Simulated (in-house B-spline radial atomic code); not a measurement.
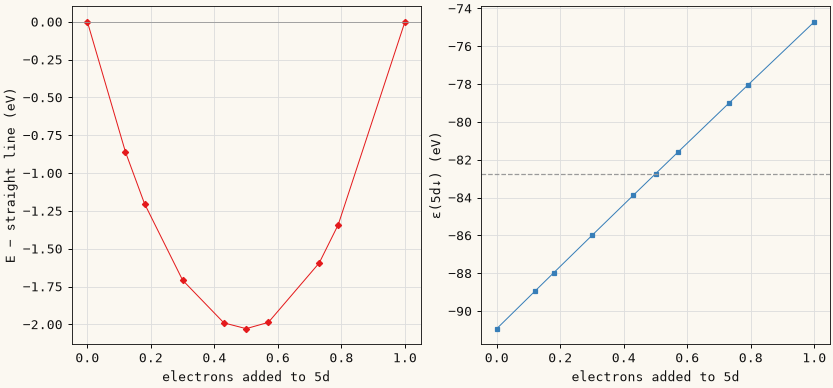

Method: scalar-relativistic (spin-free one-electron X2C) OLYP, spin-polarised, spherical fractional occupations, Fermi nucleus, basis-set limit; computed with an in-house B-spline radial code. The occupation of the 5d shell is varied from Tl⁶⁺ ([Xe] 4f14 5d7 (high spin)) to Tl⁵⁺ ([Xe] 4f14 5d8 (high spin)), with spherical fractional occupations. The plot shows the total energy less the straight line between the end points, and the eigenvalue of 5d↓ (the dashed line is minus the energy to take the whole electron out).

Question: What does the shape say about the method?

Answer: The curve is convex (below the straight line), with the largest deviation among the points computed, −2.03 eV, at 0.5. The end points differ by 82.8 eV, the energy to take the electron out. The eigenvalue, which is the slope of the energy (Janak's theorem), moves from −90.9 eV at 0 to −74.7 eV at 1; for a straight line it would stay constant, and a parabola would sag by an eighth of this change, scaled to a whole electron, 2.03 eV. Convexity is the mark of the delocalisation error, which puts fractional charges too low; for p, d and f shells the spherical spreading of the fraction adds to it.

Timing: 10 timed runs behind this took 0.15 to 0.24 s of wall time each (median 0.15 s), on one thread (processor not recorded).
